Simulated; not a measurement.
# The substitutional impurity Lu_Mg in MgF2 (P4_2/mnm) at charge −1, part 2 of 2

Wanted: the geometry of Lu_Mg at charge −1 in MgF2 (P4_2/mnm), and the states that it brings. We take a cell of 72 host atoms with 1 Mg taken out and 1 Lu put in.

Plane-wave PAW DFT, PBEsol; relaxation and single points of a defect supercell at fixed charge in a uniform background.

So far: The structure; Relaxing the atoms, PBEsol.

## Step 3: Levels and charges at this geometry

Level of this step: plane-wave PAW DFT, PBEsol; single point of a charged defect supercell on the structure relaxed with PBEsol; PAW set soft_1.

Defect states can disperse in a cell of this size, so the energy is taken again at a 2×2×2 shifted mesh, on the relaxed structure. This run also reports how far each state near the gap is spread.

The sampling is now a 2×2×2 shifted mesh.

qm1.point/input.yaml reads:

```yaml
crystal:
  checkpoint: "../qm1.relax.run"
  host: checkpoint
total_charge: -1
basis:
  ecutwfc: 420
  xc_grid: 2
hamiltonian:
  xc: pbesol
  pseudopotentials: { kind: paw, paw: { folder: soft_1 }, xc_functional: pbe }
kpoints:
  mp_grid: { grid: [2, 2, 2], shift: [0.5, 0.5, 0.5] }
scf:
  occupations: { method: fermi_dirac, width: 0.01 }
  max_iter: 100
output:
  forces: true
  eigenvalues: true
  charged_corrections:
    epsilon: [2.03, 2.03, 2.06]
    static_epsilon: [5.73, 5.73, 4.84]
    defect_position: [0.5, 0.5, 0.666667]
  eigenstates: { localisation: true }
  populations: true
  band_densities: [{ bands: [v1, v1] }, { bands: [c1, c1] }]
  write_density: true
  write_potential: true
  volumetric_format: npy
checkpoint:
  read: "../qm1.relax.run"
  write: "../qm1.point.run"
  compress: false
  write_wavefunctions: false
  write_every: 100000
```

The run is started by

```bash
dft run input.yaml --threads 4 --pin off --max-ram 7536MiB --backend cpu --events-out ev --progress --plain --runs-dir out
```

Numbers of over 12 decimals in the logs are rounded to 6 here.

The program printed:

```text
[...]
crystal.checkpoint: the structure is that of <dir>, a `relax` run, at its step 6: its result, under pbesol at a charge of -1 e; 72 atoms read, 0 with a starting moment; crystal.structure_sha256 for this input is
Lu: projections on atomic orbitals take those of the free atom [Kr 4d10] 4f14 5s2 5p6 5d1 6s2, of charge +0.00 (hamiltonian.pseudopotentials.projection_atoms); the dataset's partial waves leave at most 4.6e-5 of an orbital's norm unspanned inside its sphere
[...]
Crystal: 72 atoms, lattice volume = 791.292 Å³
Basis set: ecut = 420 eV, 15483 PW (Γ), exchange–correlation on 128×128×128 points (8 copies of the dense FFT grid, shifted against one another)
Bands: 368, of which v1, the nominal top of the filled ones, is band 296 counted from 1 (295 counted from 0)
Symmetry: 1 space group operations
[...]
k-points: 4 of 8 (time reversal used)
[...]
Stability of the state it starts from, as read at its close in the unpolarized treatment: not read negative (Ritz values of 1 − χ₀K, real part plus size of imaginary part, from 1.1 to 1.4, by its mixing steps under no symmetry)
[...]
iter 1 solved again at ethr=1.75e-7 eV; its pass at ethr=3.10e-3 eV (dr2=1.04e-3 eV) is discarded
[...]
SCF iter   7: F=-97118.752057 eV  HF=-97118.752057 eV  |F-HF|=2.47e-9  |Δ(HF+E_count)|=   3.51e-8  Δρ=1.15e-6  dr2=8.95e-9  ethr=1.69e-11  ⟨swp⟩=11.8  Hψ=10424  notcnv=0
SCF 1 converged in 7 iterations: F = -97118.752057 eV  dr2 = 8.95e-9
[...]
SCF converged after 7 iterations
Free energy (F): -97118.752057 eV
[...]
Internal energy: -97118.752057 eV  (E = F + TS)
E sigma→0 (E₀):  -97118.752057 eV
Fermi energy:    10.215038 eV
[...]
--- Forces (eV/Å), atoms counted from 1 ---
  atom   1  Mg     0.00390224     0.00384520     0.00168539
  atom   2  Mg    -0.00125649    -0.00033570     0.00589050
  [... 12 atoms left out ...]
  atom  15  F     -0.00652974    -0.00653978     0.00525517
  [... 12 atoms left out ...]
  atom  28  F     -0.00151161     0.00440047     0.01976545
  [... 5 atoms left out ...]
  atom  34  F     -0.00487746     0.00185891    -0.01968545
  [... 13 atoms left out ...]
  atom  48  F      0.00481172    -0.00161096     0.01968815
  [... 2 atoms left out ...]
  atom  51  F      0.00183530    -0.00795464     0.00174227
  [... 2 atoms left out ...]
  atom  54  F      0.00160651    -0.00472090    -0.01898892
  [... 1 atom left out ...]
  atom  56  Mg     0.00165526     0.00165632     0.01322943
  [... 5 atoms left out ...]
  atom  62  Mg    -0.00143980    -0.00033893    -0.01233065
  [... 5 atoms left out ...]
  atom  68  Lu     0.00070684     0.00128497    -0.00101421
  [... 2 atoms left out ...]
  atom  71  F      0.00581633     0.00608515    -0.00457407
  [... 1 atom left out ...]
  max |Σ_I F_I| component: 3.20e-6 eV/Å
[...]
F Makov-Payne    = n/a  (the rows are of the electrons' constant alone; dft place-levels tells what screens the charge)
[...]
--- Band table (eV) ---
[...]
[... further k-points left out ...]
--- Löwdin populations: 72 sites ---
  site symbol       q [e]
     0     Mg      8.3801
     1     Mg      8.3725
  [... 12 atoms left out ...]
    14      F      7.6079
  [... 12 atoms left out ...]
    27      F      7.6264
  [... 5 atoms left out ...]
    33      F      7.6263
  [... 13 atoms left out ...]
    47      F      7.6264
  [... 2 atoms left out ...]
    50      F      7.7755
  [... 2 atoms left out ...]
    53      F      7.6264
  [... 1 atom left out ...]
    55     Mg      8.4024
  [... 5 atoms left out ...]
    61     Mg      8.4023
  [... 5 atoms left out ...]
    67     Lu     24.1107
  [... 2 atoms left out ...]
    70      F      7.6080
  [... 1 atom left out ...]
  spilling = 0.004157 (of n_electrons = 592.000000)
--- Band densities, each state counted as filled ---
  window                                       electrons  max residual (eV)  cut levels
  bands: [v1, v1]                               2.000000             1.8e-9           0
  bands: [c1, c1]                               2.000000             1.3e-4           0
```

The job ended after 1.9 min (4 threads of Arm Neoverse V1, shared host; peak memory 4.8 GiB; 7.4 min of CPU time).

Reading the cycles: dr2 is the Hartree energy of the density residual (eV), the measure of convergence; HF is the Harris–Foulkes estimate of the energy, which meets the free energy F at convergence.

Under PBEsol at a 2×2×2 shifted mesh the largest force component on this structure is 0.02 eV/Å.

States next to the filling edge at the first k-point, on the run's own zero (eigenstates.tsv). The participation number counts the atoms that a state is spread over, of 72; bands count from 0.

```tsv
spin	band	energy (eV)	occupation	participation	largest share on	share
both	290	2.481	2.00	1.7	Lu68	0.77
both	291	2.514	2.00	3.1	Lu68	0.56
both	292	2.599	2.00	1.3	Lu68	0.88
both	293	2.696	2.00	1.4	Lu68	0.84
both	294	2.742	2.00	1.5	Lu68	0.81
both	295	9.830	2.00	39.5	Lu68	0.10
both	296	10.650	0.00	7.4	Lu68	0.35
both	297	11.150	0.00	11.9	Lu68	0.26
both	298	11.243	0.00	8.1	Lu68	0.33
both	299	11.269	0.00	10.7	Lu68	0.28
both	300	11.274	0.00	7.9	Lu68	0.34
```

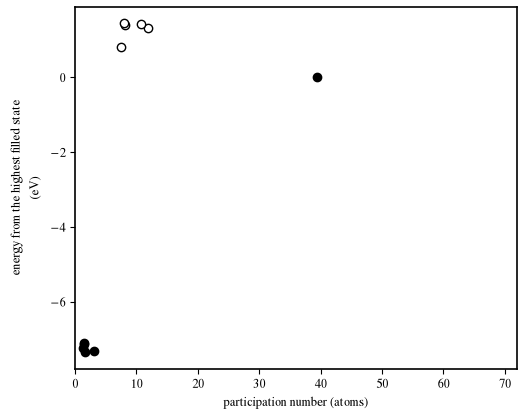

States next to the filling edge at the first k-point: energy against spread. Filled marks are occupied, open marks empty.

Under PBEsol at the first k-point of a 2×2×2 shifted mesh, the highest filled state is spread over 39 of 72 atoms, and the lowest empty one, 0.82 eV above it, is spread over 7 of 72 atoms.

Valence electrons by atom (Löwdin), nearest atoms first, with the excess over far atoms of the same element, which can also hold differences between inequivalent host sites (the log counts sites from 0):

```tsv
atom	distance from the centre (Å)	electrons	excess
Lu68	0.00	24.111	-
F71	2.11	7.608	-0.173
F15	2.11	7.608	-0.173
F48	2.16	7.626	-0.155
F28	2.16	7.626	-0.155
F54	2.17	7.626	-0.155
F34	2.17	7.626	-0.155
Mg62	3.17	8.402	0.022
```

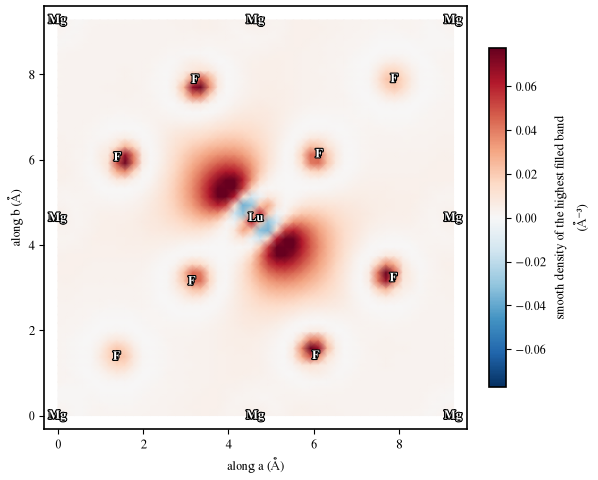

Smooth density of the highest filled band in the ab plane at fractional z = 0.667, through the centre, with atoms of Mg and F and Lu within 0.45 Å of it.

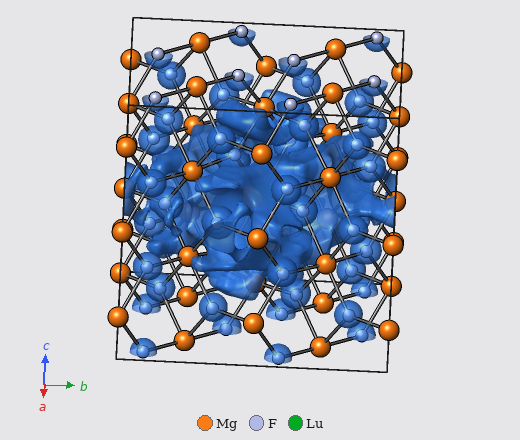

Surfaces of smooth density of the highest filled band = ±0.0031 Å⁻³, which hold about 50 % of the integral of its size. The two colours are the two signs.

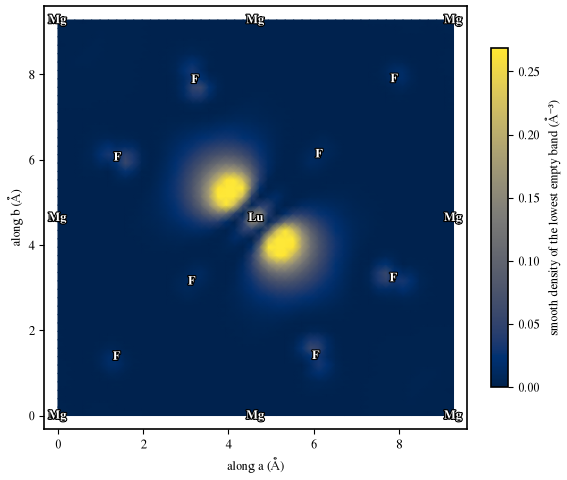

Smooth density of the lowest empty band in the ab plane at fractional z = 0.667, through the centre, with atoms of Mg and F and Lu within 0.45 Å of it.

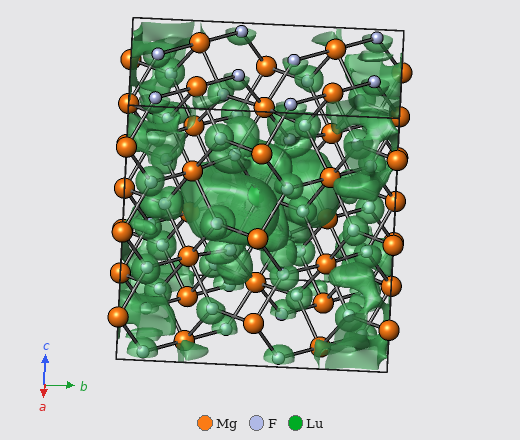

Surface of smooth density of the lowest empty band = 0.0021 Å⁻³, which holds about 70 % of the integral of its size.

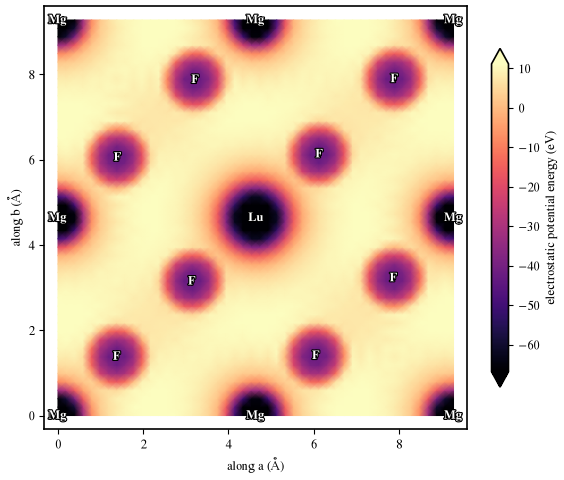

Electrostatic potential energy in the ab plane at fractional z = 0.667, through the centre, with atoms of Mg and F and Lu within 0.45 Å of it. With pseudopotentials it is smooth inside the atoms' cores, unlike the true potential.

From the caveats of place-levels on the PBEsol run of this state at a 2×2×2 shifted mesh, each cut to its opening words:

- charge −1: it parts from the run at its places by a charge that spreads by about 2.2 Å along one vector (1.6 Å or more is wide), by the spins about the atoms, where the [...]
- charge −1: a band-filling correction moves a carrier to the host's band edge, which changes its energy by -0.592 eV
- charge −1: its displacements don't fall off away from the defect: farther atoms stand 0.012 Å off the host's places

## Step 4: Results

```
charge                                                                 : −1
total moment                                                           : none, the run has no spin polarisation
energy gained in the first finished relaxation of this state as set up : 2.15 eV, from the randomly displaced start
largest displacement from the ideal sites                              : 0.19 Å
neighbours of Lu68                                                     : F 2.11, F 2.11, F 2.17, F 2.17, F 2.17, F 2.17 Å
move of Lu68 off its site                                              : 0.00 Å
highest filled state at the first k-point                              : spread over 39 of 72 atoms
lowest empty state at the first k-point                                : 0.82 eV above it, spread over 7 of 72 atoms
```

In words: At charge −1 the cell relaxes by 2.15 eV from its start (a figure that depends in part on that start) in its first finished relaxation; after the last one (PBEsol) atoms stand up to 0.19 Å from the ideal sites; at the first k-point the highest filled state is spread over 39 of 72 atoms and the lowest empty one lies 0.82 eV above it. place-levels (PBEsol) holds charge −1 at 0 μB (lowest) and 2 μB (0.52 eV over the lowest), and puts (0/−1) at 6.98 eV (with band filling) above the valence top, with a gap of 6.89 eV. The energy fell by 2.150 eV from the randomly displaced start; against the sites as typed, F34 ends farthest off, by 0.19 Å, once the mean shift is taken out. Against a neutral run at the same places, place-levels reads the difference in charge as wide (2.20 Å where it is widest against the cell, wide from 1.61 Å); the carrier so read can be that of either run. Under PBEsol at a 2×2×2 shifted mesh, the place-levels run that reads this state adds a band-filling term of -0.59 eV, which it does where it finds carriers beyond a band edge of the host. Keep in mind: PBEsol makes the gap too small and tends to spread out bound carriers; spin–orbit coupling, which can matter with heavy atoms, is left out.

[Logs are printed without paths, hosts, clocks, repeated set-up lines and the standing remarks that a program may print on its own settings, such as how far it seeks lower states.]

[Hosts, paths, dates, database ids (printed as entryN), source tags and the programs' standing remarks are cut or masked in the printed files.]

[A defect's name tells the site on which it was built; relaxed atoms can leave that site.]

[For some hosts the program warned that the k-mesh of the response run may be too coarse for force constants and the static dielectric constant; such warnings are not shown here.]
